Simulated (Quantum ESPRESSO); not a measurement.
# Neighbours in NaF, shell by shell

Villiaumite (NaF) (space group Fm3̄m, No. 225), a = 4.571 Å. Cell and atoms were relaxed with PBEsol with D3(BJ) dispersion in Quantum ESPRESSO.

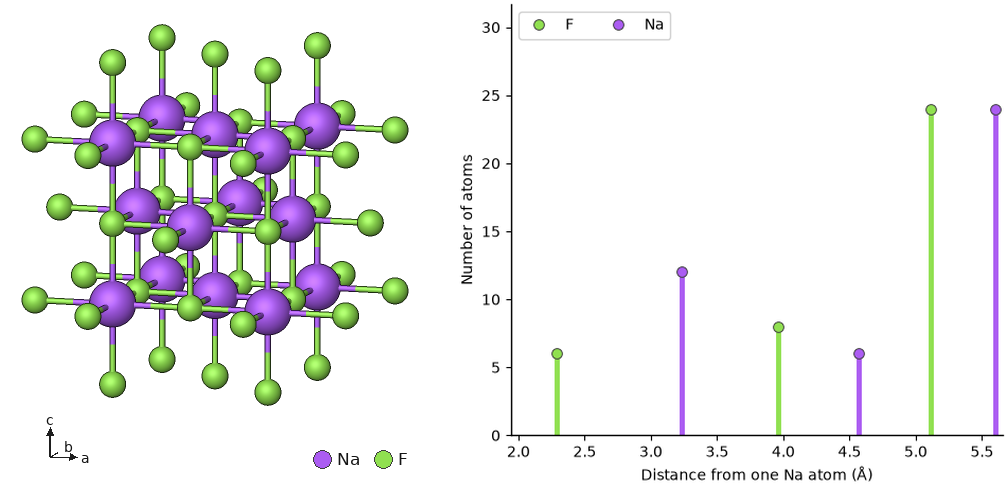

Counting outward from one Na, the atoms come in shells: 6 F at 2.29 Å, 12 Na at 3.23 Å, 8 F at 3.96 Å and 6 Na at 4.57 Å. A pair distribution function has its peaks at these distances, each broadened by the atoms' motion. The nearest other Na atoms lie 3.23 Å away, 1.41 times as far as the first shell.

```
distance (Å)  element  atoms
       2.285        F      6
       3.232       Na     12
       3.959        F      8
       4.571       Na      6
       5.111        F     24
       5.598       Na     24
```

Measured cost: 15 s on 8 MPI ranks of Arm Neoverse V1, shared host (Quantum ESPRESSO's pw.x, cell relaxation, PBEsol+D3(BJ), NaF, 2 atoms, k-mesh 6×6×6, cutoff 1197.3 eV).

[This study's Quantum ESPRESSO runs used version 7.5.]
